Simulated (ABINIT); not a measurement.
System: NaMoO2.

```cif
data_structure
_symmetry_space_group_name_H-M 'P 1'
_symmetry_Int_Tables_number 1
_cell_length_a 3.2336
_cell_length_b 3.2336
_cell_length_c 15.6580
_cell_angle_alpha 90.000
_cell_angle_beta 90.000
_cell_angle_gamma 120.000
_cell_volume 141.78
loop_
_atom_site_label
_atom_site_type_symbol
_atom_site_fract_x
_atom_site_fract_y
_atom_site_fract_z
_atom_site_occupancy
Mo1 Mo 0.00000 0.00000 0.00000 1
Mo2 Mo 0.66667 0.33333 0.33333 1
Mo3 Mo 0.33333 0.66667 0.66667 1
Na1 Na 0.33333 0.66667 0.16667 1
Na2 Na 0.00000 0.00000 0.50000 1
Na3 Na 0.66667 0.33333 0.83333 1
O1 O 0.66667 0.33333 0.06823 1
O2 O 0.33333 0.66667 0.40156 1
O3 O 0.00000 0.00000 0.73490 1
O4 O 0.00000 0.00000 0.26510 1
O5 O 0.66667 0.33333 0.59844 1
O6 O 0.33333 0.66667 0.93177 1
```

Space group R-3m; a structure from a database of computed crystals, not necessarily the ambient phase; not relaxed (largest force 0.7 eV/Å); computed pressure about −6 GPa in this cell.

Computed with ABINIT Kohn-Sham DFT of a periodic cell, PBE, JTH PAW PBE v2.0 (ABINIT).

Question: Predict the valence pseudo-density between the atoms.

Answer: Mo–O (2.15 Å): ρ is about 0.55 e/Å³ halfway.
Na–O (2.42 Å): ρ at the midpoint is about 0.14 e/Å³.

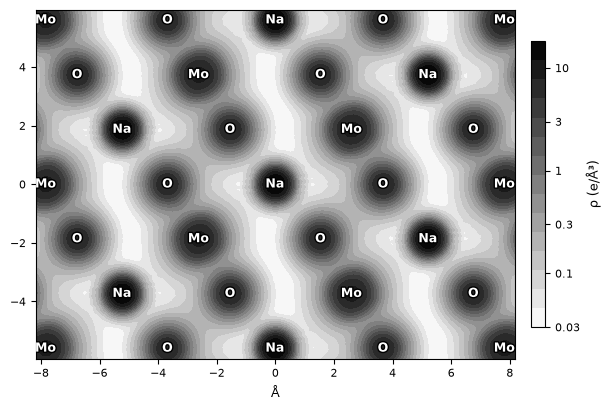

Computed valence pseudo-density on the (110) plane of the conventional cell. 

The PBE single point behind this (4 atoms in its input) needed 14 min of wall time on one thread of Arm Neoverse V1. The command was `abinit run.abi > log 2>&1`. The host was shared with other jobs, which can slow a run.
